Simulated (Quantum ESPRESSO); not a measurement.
# Bands by layer and vacuum level of the (001) face of hcp Y (6-atom slab), part 2 of 4

Aim: the bands that angle-resolved photoemission would see on the (001) face of hcp Y (6-atom slab), and the vacuum level.

Quantum ESPRESSO 7.5; DFT, PBEsol, plane waves, ultrasoft GBRV pseudopotentials, scalar-relativistic.

So far. Step 2 (The crystal that the slab is cut from): The run ends at a pressure of -2.06 GPa.

**3. Relaxing the atoms**

System of this step: Y. The cell holds 6 atoms: 6 Y. Cell: a = 3.647 Å, b = 3.647 Å, c = 30.326 Å, α = 90.0°, β = 90.0°, γ = 120.0°. It derives from Y. How the cell was made: stoichiometric; both faces alike. Regions: L1, 1 atom (1 Y); L2, 1 atom (1 Y); L3, 1 atom (1 Y); rest, 3 atoms (3 Y). Vacuum lies along c.

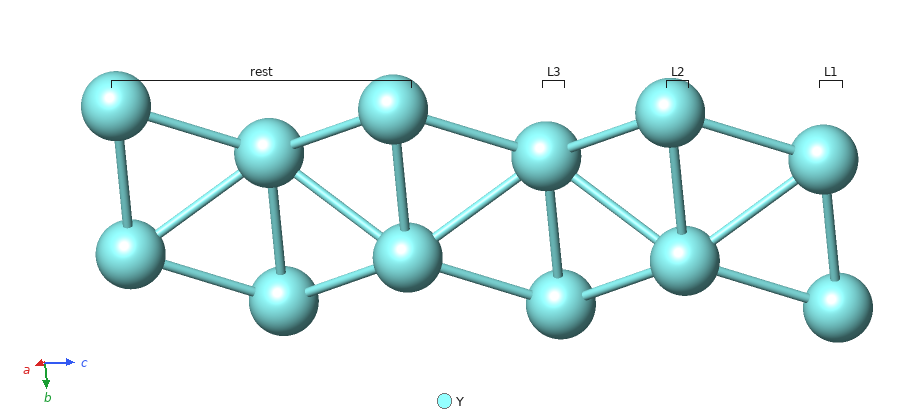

The cell of this step (yttrium light teal). 1×2×1 cells are drawn.

The cut or typed positions aren't at rest, and spectra shift with geometry, so the relaxation comes first. 2 atoms are held to stand for the bulk.

File relax.in:

```
&control
  calculation = 'relax'
  prefix = 'pes'
  outdir = './tmp'
  pseudo_dir = './pp'
  tprnfor = .true.
  nstep = 45
  forc_conv_thr = 0.00117
/
&system
  ibrav = 0
  nat = 6
  ntyp = 1
  ecutwfc = 40.0
  ecutrho = 200.0
  occupations = 'smearing'
  nbnd = 41
  smearing = 'fd'
  degauss = 0.00367
/
&electrons
  conv_thr = 3.6e-08
  mixing_beta = 0.3
  electron_maxstep = 120
  mixing_mode = 'local-TF'
/
&ions
/
ATOMIC_SPECIES
Y 88.9058 y_pbesol_v1.4.uspp.F.UPF
CELL_PARAMETERS angstrom
 3.647400000 0.000000000 0.000000000
 -1.823700000 3.158741058 0.000000000
 0.000000000 0.000000000 30.326500000
ATOMIC_POSITIONS crystal
Y 0.333333333 0.666666667 0.736204310
Y 0.666666667 0.333333333 0.641722586
Y 0.333333333 0.666666667 0.547240862 0 0 0
Y 0.666666667 0.333333333 0.452759138 0 0 0
Y 0.333333333 0.666666667 0.358277414
Y 0.666666667 0.333333333 0.263795690
K_POINTS automatic
12 12 1 0 0 0
```

On the command line:

```sh
$ OMP_NUM_THREADS=1 mpirun -n 4 pw.x -nk 4 -in relax.in > relax.out
```

The log of the run:

```text
[banner, memory and clock lines left out]
Program PWSCF v.7.5 starts

          URL

     Message from routine setup:
     using ibrav=0 with symmetry is DISCOURAGED, use correct ibrav instead

     G-vector sticks info

     bravais-lattice index     =            0
     lattice parameter (alat)  =       6.8926  a.u.
     unit-cell volume          =    2357.8508 (a.u.)^3
     number of atoms/cell      =            6
     number of atomic types    =            1
     number of electrons       =        66.00
     number of Kohn-Sham states=           41
     kinetic-energy cutoff     =      40.0000  Ry
     charge density cutoff     =     200.0000  Ry
     scf convergence threshold =      3.6E-08
     mixing beta               =       0.3000
     number of iterations used =            8  local-TF  mixing
     energy convergence thresh.=      1.0E-04
     force convergence thresh. =      1.2E-03
     Exchange-correlation= SLA  PW   PSX  PSC
                           (   1   4  10   8   0   0   0)
     nstep                     =           45

     celldm(1)=   6.892587  celldm(2)=   0.000000  celldm(3)=   0.000000
     celldm(4)=   0.000000  celldm(5)=   0.000000  celldm(6)=   0.000000

     crystal axes: (cart. coord. in units of alat)
               a(1) = (   1.000000   0.000000   0.000000 )
               a(2) = (  -0.500000   0.866025   0.000000 )
               a(3) = (   0.000000   0.000000   8.314553 )

     reciprocal axes: (cart. coord. in units 2 pi/alat)
               b(1) = (  1.000000  0.577350 -0.000000 )
               b(2) = (  0.000000  1.154701  0.000000 )
               b(3) = (  0.000000 -0.000000  0.120271 )

     PseudoPot. # 1 for Y  read from file:
     ./pp/y_pbesol_v1.4.uspp.F.UPF
     Pseudo is Ultrasoft + core correction, Zval = 11.0
     Generated by new atomic code, or converted to UPF format
     Using radial grid of  885 points,  6 beta functions with:
                l(1) =   0
                l(2) =   0
                l(3) =   1
                l(4) =   1
                l(5) =   2
                l(6) =   2
     Q(r) pseudized with  8 coefficients,  rinner =    1.200   1.200   1.200
                                                       1.200   1.200

     atomic species   valence    mass     pseudopotential
     Y                11.00    88.90580     Y ( 1.00)

     12 Sym. Ops., with inversion, found

   Cartesian axes

     site n.     atom                  positions (alat units)
         1        Y      tau(   1) = (  -0.0000000   0.5773503   6.1212096  )
         2        Y      tau(   2) = (   0.5000000   0.2886751   5.3356363  )
         3        Y      tau(   3) = (  -0.0000000   0.5773503   4.5500631  )
         4        Y      tau(   4) = (   0.5000000   0.2886751   3.7644898  )
         5        Y      tau(   5) = (  -0.0000000   0.5773503   2.9789165  )
         6        Y      tau(   6) = (   0.5000000   0.2886751   2.1933432  )

     number of k points=    19  Fermi-Dirac smearing, width (Ry)=  0.0037
                       cart. coord. in units 2pi/alat
        k(    1) = (   0.0000000   0.0000000   0.0000000), wk =   0.0138889
        k(    2) = (   0.0000000   0.0962250   0.0000000), wk =   0.0833333
        k(    3) = (   0.0000000   0.1924501   0.0000000), wk =   0.0833333
        k(    4) = (   0.0000000   0.2886751   0.0000000), wk =   0.0833333
        k(    5) = (   0.0000000   0.3849002   0.0000000), wk =   0.0833333
        k(    6) = (   0.0000000   0.4811252   0.0000000), wk =   0.0833333
        k(    7) = (   0.0000000  -0.5773503   0.0000000), wk =   0.0416667
        k(    8) = (   0.0833333   0.1443376   0.0000000), wk =   0.0833333
        k(    9) = (   0.0833333   0.2405626   0.0000000), wk =   0.1666667
        k(   10) = (   0.0833333   0.3367877   0.0000000), wk =   0.1666667
        k(   11) = (   0.0833333   0.4330127   0.0000000), wk =   0.1666667
        k(   12) = (   0.0833333   0.5292377   0.0000000), wk =   0.1666667
        k(   13) = (   0.1666667   0.2886751   0.0000000), wk =   0.0833333
        k(   14) = (   0.1666667   0.3849002   0.0000000), wk =   0.1666667
        k(   15) = (   0.1666667   0.4811252   0.0000000), wk =   0.1666667
        k(   16) = (   0.1666667   0.5773503   0.0000000), wk =   0.0833333
        k(   17) = (   0.2500000   0.4330127   0.0000000), wk =   0.0833333
        k(   18) = (   0.2500000   0.5292377   0.0000000), wk =   0.1666667
        k(   19) = (   0.3333333   0.5773503   0.0000000), wk =   0.0277778

     Dense  grid:   112697 G-vectors     FFT dimensions: (  32,  32, 270)

     Smooth grid:    80439 G-vectors     FFT dimensions: (  27,  27, 240)

     Initial potential from superposition of free atoms

     starting charge      65.9753, renormalised to      66.0000

     negative rho (up, down):  3.550E-04 0.000E+00
     Starting wfcs are   78 randomized atomic wfcs

     per-process dynamical memory:   107.2 Mb

     Self-consistent Calculation

     iteration #  1     ecut=    40.00 Ry     beta= 0.30
     Davidson diagonalization with overlap
     ethr =  1.00E-02,  avg # of iterations =  2.0

     negative rho (up, down):  1.505E-06 0.000E+00

     total energy              =    -555.88901686 Ry
     estimated scf accuracy    <       3.83668516 Ry

     iteration #  2     ecut=    40.00 Ry     beta= 0.30
     Davidson diagonalization with overlap
     ethr =  5.81E-03,  avg # of iterations =  1.0

     total energy              =    -555.78406811 Ry
     estimated scf accuracy    <       1.84447365 Ry

     iteration #  3     ecut=    40.00 Ry     beta= 0.30
     Davidson diagonalization with overlap
     ethr =  2.79E-03,  avg # of iterations =  1.0

     total energy              =    -555.80175794 Ry
     estimated scf accuracy    <       0.17270653 Ry

     iteration #  4     ecut=    40.00 Ry     beta= 0.30
     Davidson diagonalization with overlap
     ethr =  2.62E-04,  avg # of iterations =  7.4

     total energy              =    -555.78764186 Ry
     estimated scf accuracy    <       0.39769461 Ry

     iteration #  5     ecut=    40.00 Ry     beta= 0.30
     Davidson diagonalization with overlap
     ethr =  2.62E-04,  avg # of iterations =  2.9

     total energy              =    -555.85955446 Ry
     estimated scf accuracy    <       1.63014375 Ry

     iteration #  6     ecut=    40.00 Ry     beta= 0.30
     Davidson diagonalization with overlap
     ethr =  2.62E-04,  avg # of iterations =  1.0

     total energy              =    -555.83468667 Ry
     estimated scf accuracy    <       1.49791700 Ry

     iteration #  7     ecut=    40.00 Ry     beta= 0.30
[...]
new trust radius        =       0.0686093802 bohr
     new conv_thr            =       0.0000000019 Ry

ATOMIC_POSITIONS (crystal)
Y                0.3333333330        0.6666666670        0.7328707260
Y                0.6666666670        0.3333333330        0.6429917570
Y                0.3333333330        0.6666666670        0.5472408620    0   0   0
Y                0.6666666670        0.3333333330        0.4527591380    0   0   0
Y                0.3333333330        0.6666666670        0.3570082430
Y                0.6666666670        0.3333333330        0.2671292740

     XML data file
     NEW-OLD atomic charge density approx. for the potential

[...]
per-process dynamical memory:   118.0 Mb

     Self-consistent Calculation

[...]
total energy             
[... cut ...]
.5264   4.5504   5.1283   5.1844   5.3142
[...]
the Fermi energy is     3.9855 ev

!    total energy              =    -555.82003599 Ry
[...]
smearing contrib. (-TS)   =      -0.00889337 Ry
     internal energy E=F+TS    =    -555.81114262 Ry

     The total energy is F=E-TS. E is the sum of the following terms:
     one-electron contribution =   -2628.74789405 Ry
     hartree contribution      =    1317.09983810 Ry
     xc contribution           =    -162.79143969 Ry
     ewald contribution        =     918.62835302 Ry

     convergence has been achieved in  11 iterations

[...]
Forces acting on atoms (cartesian axes, Ry/au):

[...]
atom    4 type  1   force =    -0.00000000    0.00000000   -0.00028732
     atom    5 type  1   force =     0.00000000    0.00000000    0.00602196
     atom    6 type  1   force =     0.00000000    0.00000000    0.00129631

     Total force =     0.008711     Total SCF correction =     0.000027
     Energy error            =      1.1E-04 Ry
     Gradient error          =      6.0E-03 Ry/Bohr

     number of scf cycles    =   9
     number of bfgs steps    =   8

     energy             old  =    -555.8199224044 Ry
     energy             new  =    -555.8200359921 Ry

     CASE: energy            _new < energy            _old

     new trust radius        =       0.0209377856 bohr
     new conv_thr            =       0.0000000004 Ry

ATOMIC_POSITIONS (crystal)
Y                0.3333333330        0.6666666670        0.7320403842
Y                0.6666666670        0.3333333330        0.6426269179
Y                0.3333333330        0.6666666670        0.5472408620    0   0   0
Y                0.6666666670        0.3333333330        0.4527591380    0   0   0
Y                0.3333333330        0.6666666670        0.3573730821
Y                0.6666666670        0.3333333330        0.2679596158

     XML data file
     NEW-OLD atomic charge density approx. for the potential

[...]
per-process dynamical memory:   118.0 Mb

     Self-consistent Calculation

[...]
total energy              =    -555.82023304 Ry
[...]
iteration #  6     ecut=    40.00 Ry     beta= 0.30
     Davidson diagonalization with overlap
     ethr =  1.89E-09,  avg # of iterations =  2.4

[...]
total energy              =    -555.82023305 Ry
     estimated scf accuracy    <       0.00000031 Ry

     iteration #  7     ecut=    40.00 Ry     beta= 0.30
     Davidson diagonalization with overlap
     ethr =  4.71E-10,  avg # of iterations =  4.5

     negative rho (up, down):  2.246E-04 0.000E+00

     total energy              =    -555.82023310 Ry
     estimated scf accuracy    <       0.00000016 Ry

     iteration #  8     ecut=    40.00 Ry     beta= 0.30
     Davidson diagonalization with overlap
     ethr =  2.41E-10,  avg # of iterations =  1.8

     negative rho (up, down):  2.264E-04 0.000E+00

     total energy              =    -555.82023310 Ry
     estimated scf accuracy    <       0.00000002 Ry

     iteration #  9     ecut=    40.00 Ry     beta= 0.30
     Davidson diagonalization with overlap
     ethr =  2.67E-11,  avg # of iterations =  5.0

     negative rho (up, down):  2.250E-04 0.000E+00

     total energy              =    -555.82023311 Ry
     estimated scf accuracy    <          5.7E-09 Ry

     iteration # 10     ecut=    40.00 Ry     beta= 0.30
     Davidson diagonalization with overlap
     ethr =  8.64E-12,  avg # of iterations =  2.5

     negative rho (up, down):  2.253E-04 0.000E+00

     total energy              =    -555.82023311 Ry
     estimated scf accuracy    <          2.0E-09 Ry

     iteration # 11     ecut=    40.00 Ry     beta= 0.30
     Davidson diagonalization with overlap
     ethr =  2.98E-12,  avg # of iterations =  4.5

     negative rho (up, down):  2.251E-04 0.000E+00

     total energy              =    -555.82023311 Ry
     estimated scf accuracy    <          7.3E-10 Ry

     iteration # 12     ecut=    40.00 Ry     beta= 0.30
     Davidson diagonalization with overlap
     ethr =  1.11E-12,  avg # of iterations =  3.1

     negative rho (up, down):  2.236E-04 0.000E+00

     total energy              =    -555.82023311 Ry
     estimated scf accuracy    <          6.9E-10 Ry

     iteration # 13     ecut=    40.00 Ry     beta= 0.30
     Davidson diagonalization with overlap
     ethr =  1.04E-12,  avg # of iterations =  2.9

     negative rho (up, down):  2.229E-04 0.000E+00

     End of self-consistent calculation

[...]
k = 0.0000-0.5774 0.0000 ( 10110 PWs)   bands (ev):

[...]
k = 0.0833 0.5292 0.0000 ( 10093 PWs)   bands (ev):

[...]
5.3960

          k = 0.1667 0.2887 0.0000 ( 10079 PWs)   bands (ev):

[...]
5.5195

          k = 0.1667 0.3849 0.0000 ( 10101 PWs)   bands (ev):

[...]
5.3940

          k = 0.1667 0.4811 0.0000 ( 10097 PWs)   bands (ev):

[...]
5.2055

          k = 0.1667 0.5774 0.0000 ( 10089 PWs)   bands (ev):

[...]
5.0898

          k = 0.2500 0.4330 0.0000 ( 10099 PWs)   bands (ev):

[...]
5.0840

          k = 0.2500 0.5292 0.0000 ( 10098 PWs)   bands (ev):

[...]
-18.5964 -18.5720 -18.4614 -18.4496 -18.3807 -18.3736 -18.3627 -18.3528
     2.9277   2.9866   3.1159   3.2083   3.2714   3.4775   3.5252   3.6752
     3.7685   3.9318   4.1074   4.2693   4.4145   4.5109   4.5500   4.8521
     4.9135

          k = 0.3333 0.5774 0.0000 ( 10059 PWs)   bands (ev):

   -38.9328 -38.9328 -38.5696 -38.5696 -38.3502 -38.3502 -19.0474 -19.0474
   -19.0302 -19.0302 -19.0171 -19.0171 -18.7599 -18.7599 -18.7422 -18.6502
   -18.5817 -18.5817 -18.4515 -18.4479 -18.4031 -18.4031 -18.3581 -18.3581
     3.3099   3.3317   3.3317   3.3720   3.4935   3.4935   3.5054   3.5749
     3.6162   3.9157   3.9157   4.3802   4.3802   4.5159   4.5167   4.7178
     4.7178

     the Fermi energy is     3.9839 ev

!    total energy              =    -555.82023312 Ry
     estimated scf accuracy    <          3.5E-11 Ry
     smearing contrib. (-TS)   =      -0.00887386 Ry
     internal energy E=F+TS    =    -555.81135926 Ry

     The total energy is F=E-TS. E is the sum of the following terms:
     one-electron contribution =   -2637.95617312 Ry
     hartree contribution      =    1321.71007515 Ry
     xc contribution           =    -162.79685215 Ry
     ewald contribution        =     923.23159086 Ry

     convergence has been achieved in  13 iterations

     negative rho (up, down):  2.229E-04 0.000E+00

     Forces acting on atoms (cartesian axes, Ry/au):

     atom    1 type  1   force =     0.00000000   -0.00000000   -0.00086966
     atom    2 type  1   force =     0.00000000    0.00000000   -0.00605896
     atom    3 type  1   force =     0.00000000    0.00000000   -0.00005212
     atom    4 type  1   force =     0.00000000    0.00000000    0.00005212
     atom    5 type  1   force =    -0.00000000   -0.00000000    0.00605896
     at
```

The job ended after 6 min (4 MPI ranks of AMD EPYC 9R45, shared host; 24 min of CPU time).

Step by step:

| step | energy less that of the first step (eV) | largest force (eV/Å) |
| --- | --- | --- |
| 1 | 0.0000 | 0.3168 |
| 2 | -0.0051 | 0.2977 |
| 3 | -0.0103 | 0.2842 |
| 4 | -0.0172 | 0.2573 |
| 5 | -0.0258 | 0.2176 |
| 6 | -0.0350 | 0.1553 |
| 7 | -0.0410 | 0.1389 |
| 8 | -0.0420 | 0.1496 |
| 9 | -0.0435 | 0.1548 |
| 10 | -0.0462 | 0.1558 |
| 11 | -0.0504 | 0.1491 |
| 12 | -0.0563 | 0.1282 |
| 13 | -0.0630 | 0.0950 |
| 14 | -0.0659 | 0.1681 |
| 15 | -0.0660 | 0.1602 |

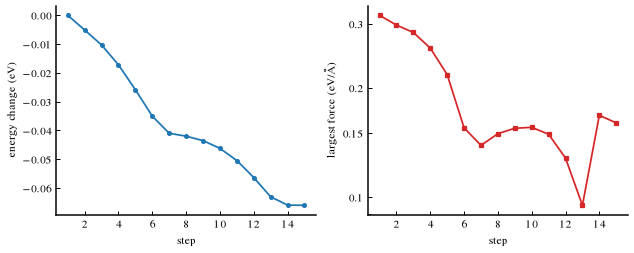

Energy and largest force along the relaxation.

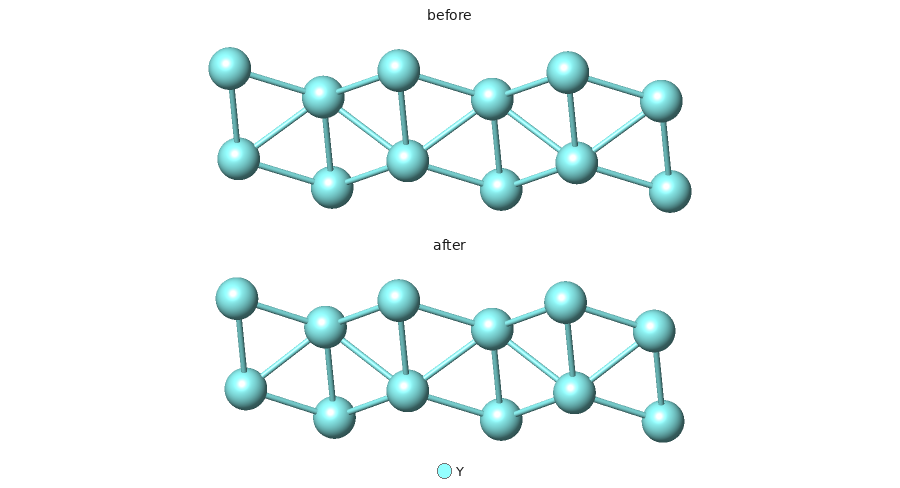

The structure before and after the relaxation, drawn at the same scale.

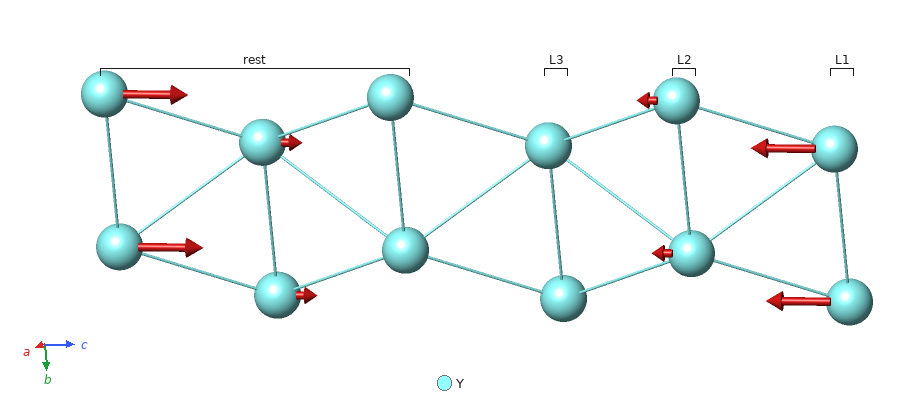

Displacements in the relaxation, exaggerated; the longest in the cell stands for 0.24 Å. 1×2×1 cells are drawn.

The atoms that moved most (Å):

```csv
atom,dx,dy,dz,length
Y1,0.000,0.000,-0.242,0.242
Y6,0.000,0.000,0.242,0.242
Y5,0.000,0.000,0.078,0.078
Y2,0.000,0.000,-0.078,0.078
```

The relaxed structure:

```xyz
6
Lattice="3.6474 0.0000 0.0000 -1.8237 3.1587 0.0000 0.0000 0.0000 30.3265" Properties=species:S:1:pos:R:3
Y     0.0000    2.1058   22.0842
Y     1.8237    1.0529   19.3831
Y     0.0000    2.1058   16.5959
Y     1.8237    1.0529   13.7306
Y     0.0000    2.1058   10.9434
Y     1.8237    1.0529    8.2423
```

Numbers from this step:

* free energy: -7562.3393 eV
* Fermi energy: 3.964 eV

The relaxation ends 11 meV an atom lower, with a reported largest force of 0.16 eV/Å.

[end of part 2 of 4]

[Logs are printed without paths, hosts, clocks, repeated set-up lines and the standing remarks that a program may print on its own settings, such as how far it seeks lower states.]

[Hosts, paths, dates, database ids (printed as entryN), source tags and the programs' standing remarks are cut or masked in the printed files.]

[Maps of the electrostatic potential energy from the unnamed code leave out the sawtooth potential of an applied field or a dipole correction, so their vacuum need not be flat; work functions include it.]
